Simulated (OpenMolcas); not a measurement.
Run report: Ni³⁺, multiconfigurational calculation

Ni³⁺, among 4 point charges of −2.5 e at 1.73 Å, tetrahedron (Td), whose field is part of the energies. Computed at this level: state-averaged CASSCF, active space 7 electrons in the shell 3d, basis ANO-RCC-VTZP, DKH2 scalar Hamiltonian, spin-orbit coupling by RASSI with atomic mean-field integrals (OpenMolcas).

### The input
```
&GATEWAY
Coord
1

Ni 0.0 0.0 0.0
Basis=ANO-RCC-VTZP
Group=NoSym
NoMove
AngMom=0.0 0.0 0.0
AMFI
XField
4 Angstrom 0
0.998816 0.998816 0.998816 -2.500000
0.998816 -0.998816 -0.998816 -2.500000
-0.998816 0.998816 -0.998816 -2.500000
-0.998816 -0.998816 0.998816 -2.500000
&SEWARD
&RASSCF
FileOrb=start.orb
Symmetry=1
Spin=4
nActEl=7 0 0
Inactive=9
Ras2=5
CIRoot=10 10 1
SDav=10
CIMx=300
Iter=120 100
PrWF=0.3
OrbListing=Nothing
MaxOrb=0
>>> COPY $Project.JobIph JOB001
&RASSCF
FileOrb=start.orb
Symmetry=1
Spin=2
nActEl=7 0 0
Inactive=9
Ras2=5
CIRoot=40 40 1
SDav=40
CIMx=300
Iter=120 100
PrWF=0.3
OrbListing=Nothing
MaxOrb=0
>>> COPY $Project.JobIph JOB002
&RASSI
NrOfJobIphs=2 10 40
1 2 3 4 5 6 7 8 9 10
1 2 3 4 5 6 7 8 9 10 11 12 13 14 15 16 17 18 19 20 21 22 23 24 25 26 27
28 29 30 31 32 33 34 35 36 37 38 39 40
IphNames
JOB001
JOB002
EJob
SpinOrbit
DIPRint=1.0
SOCoupling=1000.0
Subsets=2
Property=9
'ANGMOM' 1 'ANGMOM' 2 'ANGMOM' 3 'MLTPL  1' 1 'MLTPL  1' 2 'MLTPL  1' 3
'AMFI' 1 'AMFI' 2 'AMFI' 3
SOProperty=3
'ANGMOM' 1 'ANGMOM' 2 'ANGMOM' 3
```

The file start.orb holds starting orbitals from an earlier step. A driver script formed the levels outside the program, from RASSI's spin-orbit matrix and the active-space energies, averaged over the components of each term or state.

Run as:
```bash
OMP_NUM_THREADS=1 MOLCAS_MEM=1689 MOLCAS_PROJECT=a pymolcas a.inp > a.log  # once for each step of the input, in one work folder
```

### The program's output (extracts)
```
--- SEWARD ---
Basis set label: NI.ANO-RCC...6S5P3D2F1G.

      Electronic valence basis set:
      ------------------
      Associated Effective Charge  28.000000 au
      Associated Actual Charge     28.000000 au
      Nuclear Model: Point charge

      Shell  nPrim  nBasis  Cartesian Spherical Contaminant
         s      21       6        X
         p      15       5        X
         d      10       3                 X
         f       6       2                 X
         g       4       1                 X
                  Relativistic Douglas-Kroll-Hess integrals:
                    - DKH order of Hamiltonian: 2
                    - DKH order of Properties : 0
                  Atomic mean-field integrals
--- RASSCF ---
Wave function specifications:
      -----------------------------

      Number of closed shell electrons          18
      Number of electrons in active shells       7
      Max number of holes in RAS1 space          0
      Max nr of electrons in RAS3 space          0
      Number of inactive orbitals                9
      Number of active orbitals                  5
      Number of secondary orbitals              45
      Spin quantum number                      1.5
      State symmetry                             1
Orbital specifications:
      -----------------------

      Symmetry species                           1
                                                 a
      Frozen orbitals                            0
      Inactive orbitals                          9
      Active orbitals                            5
      RAS1 orbitals                              0
      RAS2 orbitals                              5
      RAS3 orbitals                              0
      Secondary orbitals                        45
      Deleted orbitals                           0
      Number of basis functions                 59
      Number of CSFs                            10
      Number of root(s) required                10
      Iter CI   SX   CI       RASSCF       Energy    max ROT     max BLB   max BLB  Level Ln srch  Step   QN
          iter iter root      energy       change     param      element    value   shift minimum  type update
 Nr of preliminary CI iterations:   1
      Total energies have been shifted. Add                -1000.00 au
        1   1   12    0  -525.72621956    0.00E+00  -1.67E-01*  11  28 1  6.31E-01*  0.00   0.00    SX    NO
        2   1   13    0  -526.07730861   -3.51E-01*  4.64E-02    9  23 1  4.06E-01*  0.47   0.00    SX    NO
        3   1   13    0  -526.14989687   -7.26E-02*  3.74E-02    9  23 1 -1.77E-01*  0.20   0.00    SX    NO
        4   1   13    0  -526.16423195   -1.43E-02* -2.12E-02    9  23 1  1.17E-01*  0.35   0.00    SX    NO
        5   1   13    0  -526.17036829   -6.14E-03* -7.86E-03    9  23 1 -6.88E-02*  0.26   0.63    QN   YES
        6   1   10    0  -526.17357255   -3.20E-03* -5.30E-04    9  23 1 -1.52E-03*  0.29   1.02    QN   YES
        7   1    9    0  -526.17357622   -3.67E-06* -2.70E-04   13  19 1  3.28E-04*  0.29   1.31    QN   YES
        8   1    7    0  -526.17357660   -3.82E-07*  2.07E-05    9  23 1  6.29E-05   0.29   1.08    QN   YES
        9   1    6    0  -526.17357661   -6.13E-09   2.23E-06    7  21 1  1.11E-05   0.29   1.11    QN   YES
      Convergence after  9 iterations
       10   1    6    0  -526.17357661   -1.29E-10   2.23E-06   14  31 1  1.33E-06   0.29   1.11    QN   YES
      Natural orbitals and occupation numbers for root  1
      sym 1:   1.000000   1.000000   2.000000   1.000000   2.000000
      Natural orbitals and occupation numbers for root  2
      sym 1:   1.000000   1.825401   1.174599   1.174599   1.825401
      Natural orbitals and occupation numbers for root  3
      sym 1:   1.204622   1.000000   1.204622   1.795378   1.795378
::    RASSCF root number  1 Total energy:  -1526.21404322
::    RASSCF root number  2 Total energy:  -1526.20463780
::    RASSCF root number  3 Total energy:  -1526.20463780
::    RASSCF root number  4 Total energy:  -1526.20463780
::    RASSCF root number  5 Total energy:  -1526.19729464
::    RASSCF root number  6 Total energy:  -1526.19729464
::    RASSCF root number  7 Total energy:  -1526.19729464
::    RASSCF root number  8 Total energy:  -1526.10530851
::    RASSCF root number  9 Total energy:  -1526.10530851
::    RASSCF root number 10 Total energy:  -1526.10530851
--- RASSCF ---
Wave function specifications:
      -----------------------------

      Number of closed shell electrons          18
      Number of electrons in active shells       7
      Max number of holes in RAS1 space          0
      Max nr of electrons in RAS3 space          0
      Number of inactive orbitals                9
      Number of active orbitals                  5
      Number of secondary orbitals              45
      Spin quantum number                      0.5
      State symmetry                             1
Orbital specifications:
      -----------------------

      Symmetry species                           1
                                                 a
      Frozen orbitals                            0
      Inactive orbitals                          9
      Active orbitals                            5
      RAS1 orbitals                              0
      RAS2 orbitals                              5
      RAS3 orbitals                              0
      Secondary orbitals                        45
      Deleted orbitals                           0
      Number of basis functions                 59
      Number of CSFs                            40
      Number of root(s) required                40
      Iter CI   SX   CI       RASSCF       Energy    max ROT     max BLB   max BLB  Level Ln srch  Step   QN
          iter iter root      energy       change     param      element    value   shift minimum  type update
 Nr of preliminary CI iterations:   1
      Total energies have been shifted. Add                -1000.00 au
        1   1   11    0  -526.03200805    0.00E+00  -5.75E-03   12  29 1 -1.61E-02*  0.29   0.00    SX    NO
        2   1   11    0  -526.03234551   -3.37E-04*  1.19E-03    9  21 1 -1.20E-02*  0.28   0.00    SX    NO
        3   1   10    0  -526.03238936   -4.39E-05* -1.17E-03    9  21 1  4.82E-03*  0.28   0.00    SX    NO
        4   1   10    0  -526.03240319   -1.38E-05* -6.59E-04    9  21 1 -3.63E-03*  0.28   0.00    SX    NO
        5   1   10    0  -526.03240840   -5.21E-06*  2.61E-04    9  21 1  2.14E-03*  0.28   0.61    QN   YES
        6   1    7    0  -526.03241177   -3.38E-06*  1.34E-05   13  19 1  2.07E-05   0.28   1.00    QN   YES
        7   1    5    0  -526.03241177   -1.58E-09   7.01E-06   13  19 1  7.44E-06   0.28   1.49    QN   YES
      Convergence after  7 iterations
        8   1    5    0  -526.03241177   -2.11E-10   7.01E-06    9  21 1  9.35E-07   0.28   1.49    QN   YES
      Natural orbitals and occupation numbers for root  1
      sym 1:   1.165926   1.252579   1.754645   1.123436   1.703414
      Natural orbitals and occupation numbers for root  2
      sym 1:   1.108715   1.195368   1.754645   1.237858   1.703414
      Natural orbitals and occupation numbers for root  3
      sym 1:   1.263804   1.227487   1.699081   1.247409   1.562218
::    RASSCF root number  1 Total energy:  -1526.10732392
::    RASSCF root number  2 Total energy:  -1526.10732392
::    RASSCF root number  3 Total energy:  -1526.10656644
::    RASSCF root number  4 Total energy:  -1526.10656644
::    RASSCF root number  5 Total energy:  -1526.10656644
::    RASSCF root number  6 Total energy:  -1526.10590265
::    RASSCF root number  7 Total energy:  -1526.10323596
::    RASSCF root number  8 Total energy:  -1526.10323596
::    RASSCF root number  9 Total energy:  -1526.10323596
::    RASSCF root number 10 Total energy:  -1526.07688530
::    RASSCF root number 11 Total energy:  -1526.07688530
::    RASSCF root number 12 Total energy:  -1526.07688530
::    RASSCF root number 13 Total energy:  -1526.07435056
::    RASSCF root number 14 Total energy:  -1526.07435056
::    RASSCF root number 15 Total energy:  -1526.07435056
::    RASSCF root number 16 Total energy:  -1526.07002709
::    RASSCF root number 17 Total energy:  -1526.07002709
::    RASSCF root number 18 Total energy:  -1526.06933405
::    RASSCF root number 19 Total energy:  -1526.06933405
::    RASSCF root number 20 Total energy:  -1526.06933405
::    RASSCF root number 21 Total energy:  -1526.06815258
::    RASSCF root number 22 Total energy:  -1526.06815258
::    RASSCF root number 23 Total energy:  -1526.06815258
::    RASSCF root number 24 Total energy:  -1526.05955734
::    RASSCF root number 25 Total energy:  -1526.05955734
::    RASSCF root number 26 Total energy:  -1526.05955734
::    RASSCF root number 27 Total energy:  -1526.05632967
::    RASSCF root number 28 Total energy:  -1526.05632967
::    RASSCF root number 29 Total energy:  -1525.97682535
::    RASSCF root number 30 Total energy:  -1525.97537260
--- RASSI ---
SPIN-FREE ENERGIES:
  (Shifted by EMIN (a.u.) =      -1526.2140432226)

 SF State       Relative EMIN(au)   Rel lowest level(eV)    D:o, cm**(-1)      L_eff

     1             0.0000000000        0.0000000000              0.0000         3.0
     2             0.0094054226        0.2559345883           2064.2517         3.0
     3             0.0094054226        0.2559345883           2064.2517         3.0
     4             0.0094054226        0.2559345883           2064.2517         3.0
     5             0.0167485785        0.4557520398           3675.8881         3.0
     6             0.0167485785        0.4557520398           3675.8881         3.0
     7             0.0167485785        0.4557520398           3675.8881         3.0
    11             0.1067193020        2.9039801470          23422.1795         4.0
    12             0.1067193020        2.9039801470          23422.1795         4.0
    13             0.1074767785        2.9245921320          23588.4263         4.0
    14             0.1074767785        2.9245921320          23588.4263         4.0
    15             0.1074767785        2.9245921320          23588.4263         4.0
    16             0.1081405772        2.9426550159          23734.1133         4.0
     8             0.1087347162        2.9588223601          23864.5117         1.0
     9             0.1087347162        2.9588223601          23864.5117         1.0
    10             0.1087347162        2.9588223601          23864.5117         1.0
    17             0.1108072587        3.0152191165          24319.3823         4.0
    18             0.1108072587        3.0152191165          24319.3823         4.0
    19             0.1108072587        3.0152191165          24319.3823         4.0
    20             0.1371579190        3.7322571118          30102.6837         3.9
    21             0.1371579190        3.7322571118          30102.6837         3.9
    22             0.1371579190        3.7322571118          30102.6837         3.9
    23             0.1396926667        3.8012311098          30658.9965         4.8
    24             0.1396926667        3.8012311098          30658.9965         4.8
    25             0.1396926667        3.8012311098          30658.9965         4.8
    26             0.1440161330        3.9188786195          31607.8877         4.7
    27             0.1440161330        3.9188786195          31607.8877         4.7
    28             0.1447091716        3.9377371610          31759.9921         3.9
    29             0.1447091716        3.9377371610          31759.9921         3.9
    30             0.1447091716        3.9377371610          31759.9921         3.9
    31             0.1458906462        3.9698867225          32019.2958         4.3
    32             0.1458906462        3.9698867225          32019.2958         4.3
    33             0.1458906462        3.9698867225          32019.2958         4.3
    34             0.1544858816        4.2037749927          33905.7319         2.4
    35             0.1544858816        4.2037749927          33905.7319         2.4
    36             0.1544858816        4.2037749927          33905.7319         2.4
    37             0.1577135517        4.2916043721          34614.1236         2.6
    38             0.1577135517        4.2916043721          34614.1236         2.6
    39             0.2372178710        6.4550271134          52063.3048         3.0
    40             0.2386706262        6.4945585956          52382.1477         3.0
Eigenvalues of complex Hamiltonian:
   -----------------------------------
  (Shifted by EMIN (a.u.) =      -1526.2140432226)

 SO State       Relative EMIN(au)   Rel lowest level(eV)    D:o, cm**(-1)     J-value

     1            -0.0018984112        0.0000000000              0.0000         3.2
     2            -0.0018984112        0.0000000000              0.0000         3.4
     3            -0.0018984112        0.0000000000              0.0000         3.3
     4            -0.0018984112        0.0000000000              0.0000         3.2
     5             0.0063416306        0.2242229610           1808.4801         3.9
     6             0.0063416306        0.2242229610           1808.4801         3.9
     7             0.0063416306        0.2242229610           1808.4801         2.9
     8             0.0063416306        0.2242229610           1808.4801         2.9
     9             0.0076476844        0.2597624945           2095.1258         3.2
    10             0.0076476844        0.2597624945           2095.1258         3.2
    11             0.0100994347        0.3264780198           2633.2228         2.5
    12             0.0100994347        0.3264780198           2633.2228         2.5
    13             0.0100994347        0.3264780198           2633.2228         2.7
    14             0.0100994347        0.3264780198           2633.2228         2.7
    15             0.0103062291        0.3321051836           2678.6090         2.6
    16             0.0103062291        0.3321051836           2678.6090         2.6
    17             0.0131270096        0.4088625310           3297.6987         3.2
    18             0.0131270096        0.4088625310           3297.6987         3.2
    19             0.0164112917        0.4982323989           4018.5153         2.5
    20             0.0164112917        0.4982323989           4018.5153         2.5
    21             0.0164112917        0.4982323989           4018.5153         2.6
    22             0.0164112917        0.4982323989           4018.5153         2.6
    23             0.0194656226        0.5813449772           4688.8635         2.1
    24             0.0194656226        0.5813449772           4688.8635         2.1
    25             0.0207560576        0.6164595013           4972.0812         1.4
    26             0.0207560576        0.6164595013           4972.0812         1.4
    27             0.0207560576        0.6164595013           4972.0812         1.8
    28             0.0207560576        0.6164595013           4972.0812         1.7
    29             0.1043849063        2.8921164042          23326.4919         3.6
    30             0.1043849063        2.8921164042          23326.4919         3.6
    31             0.1044338099        2.8934471398          23337.2250         3.5
    32             0.1044338099        2.8934471398          23337.2250         3.6
    33             0.1044338099        2.8934471398          23337.2250         3.7
    34             0.1044338099        2.8934471398          23337.2250         3.6
    35             0.1068395047        2.9589094298          23865.2140         1.6
    36             0.1068395047        2.9589094298          23865.2140         2.4
    37             0.1068395047        2.9589094298          23865.2140         2.4
    38             0.1068395047        2.9589094298          23865.2140         1.6
    39             0.1068630962        2.9595513874          23870.3917         2.0
    40             0.1068630962        2.9595513874          23870.3917         2.0
    41             0.1081416143        2.9943416386          24150.9940         2.7
Weights of the five most important spin-orbit-free states for each spin-orbit state.

 SO State  Total energy (au)           Spin-free states, spin, and weights
 -------------------------------------------------------------------------------------------------------
    1        -0.001898       1 1.5  0.8612    2 1.5  0.0572    4 1.5  0.0499    3 1.5  0.0256    7 1.5  0.0016
    2        -0.001898       1 1.5  0.8612    3 1.5  0.0630    4 1.5  0.0383    2 1.5  0.0313    5 1.5  0.0015
    3        -0.001898       1 1.5  0.8612    4 1.5  0.0507    2 1.5  0.0423    3 1.5  0.0397    6 1.5  0.0015
    4        -0.001898       1 1.5  0.8612    3 1.5  0.0486    2 1.5  0.0461    4 1.5  0.0379    6 1.5  0.0014
    5         0.006342       4 1.5  0.4923    3 1.5  0.1806    2 1.5  0.1590    7 1.5  0.0674    6 1.5  0.0505
    6         0.006342       4 1.5  0.4963    3 1.5  0.1749    2 1.5  0.1606    7 1.5  0.0667    6 1.5  0.0573
    7         0.006342       2 1.5  0.3925    3 1.5  0.3824    5 1.5  0.0644    4 1.5  0.0569    6 1.5  0.0554
    8         0.006342       2 1.5  0.3970    3 1.5  0.3712    5 1.5  0.0678    4 1.5  0.0637    6 1.5  0.0561
    9         0.007648       3 1.5  0.2839    4 1.5  0.2839    2 1.5  0.2839    7 1.5  0.0488    5 1.5  0.0488
   10         0.007648       4 1.5  0.2839    3 1.5  0.2839    2 1.5  0.2839    7 1.5  0.0488    5 1.5  0.0488
   11         0.010099       4 1.5  0.3982    3 1.5  0.2321    1 1.5  0.1290    2 1.5  0.0897    7 1.5  0.0611
   12         0.010099       4 1.5  0.4271    2 1.5  0.1710    1 1.5  0.1290    3 1.5  0.1220    7 1.5  0.0640
```

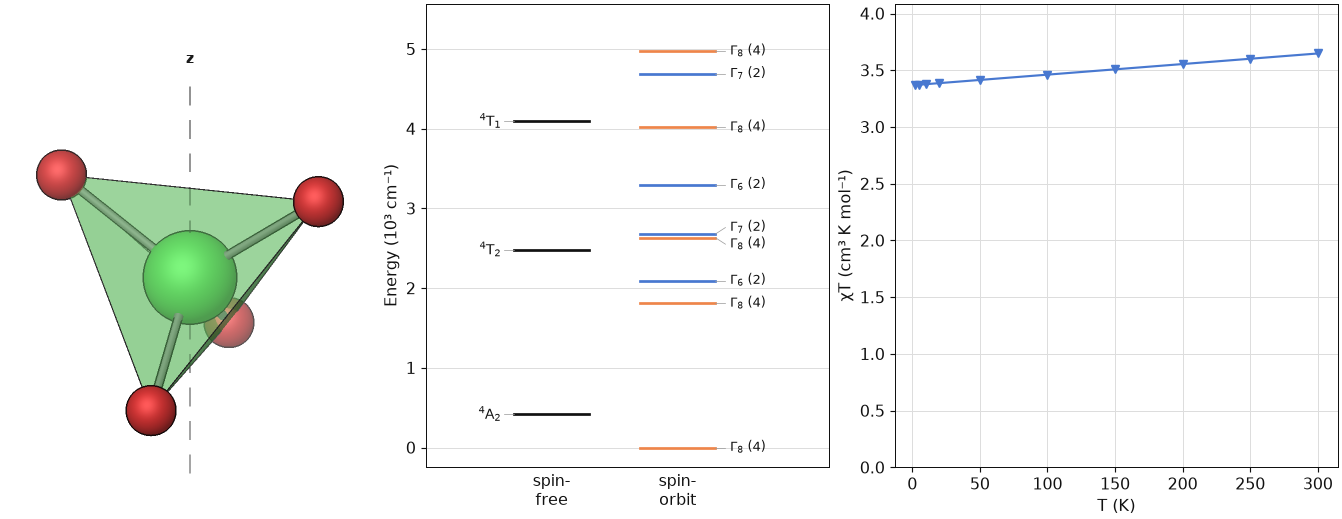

Ni³⁺ (3d⁷) among 4 point charges of −2.5 e at 1.73 Å, arranged as: tetrahedron (Td), with its levels and susceptibility. Labels give the representation in O, Td, D4 or D3 as the site allows (double group for half-integer spin) where it could be assigned and, in brackets, the degeneracy; spin-free states, where drawn, share the zero of the spin-orbit levels. Powder susceptibility by Van Vleck's formula. The ground level is Γ₈, 4-fold degenerate, 100 % from states of spin multiplicity 4. The next level lies at 1,810 cm⁻¹ (Γ₈). The lowest spin-free state is ⁴A₂, from the free-ion F term; of the same spin there follow at 2,060 cm⁻¹ (⁴T₂) and 3,680 cm⁻¹ (⁴T₁) above it. A ligand-field fit to the spin-free states gives |10Dq| = 1,940 cm⁻¹, B = 1,420 and C = 5,310 cm⁻¹ (rms misfit 40 cm⁻¹). χT is 3.37 cm³ K mol⁻¹ at 2 K and 3.65 at 300 K, an effective moment of 5.40 μB.

### Key numbers

- outcome: converged
- energy of the lowest spin-free term: −1526.21404 hartree
- energy of the lowest spin-orbit level: −1526.21594 hartree
- largest spread among components of a term: 0.0 cm⁻¹
- hardware: 1 thread of Intel Xeon (Granite Rapids), 64 GiB of memory available, shared host
- wall time: 8.5 s

### Remarks

Without dynamic correlation the splittings between terms come out too large, often by 20 to 50 %. To bear in mind: point charges lack covalency, field too small at true ligand charges.
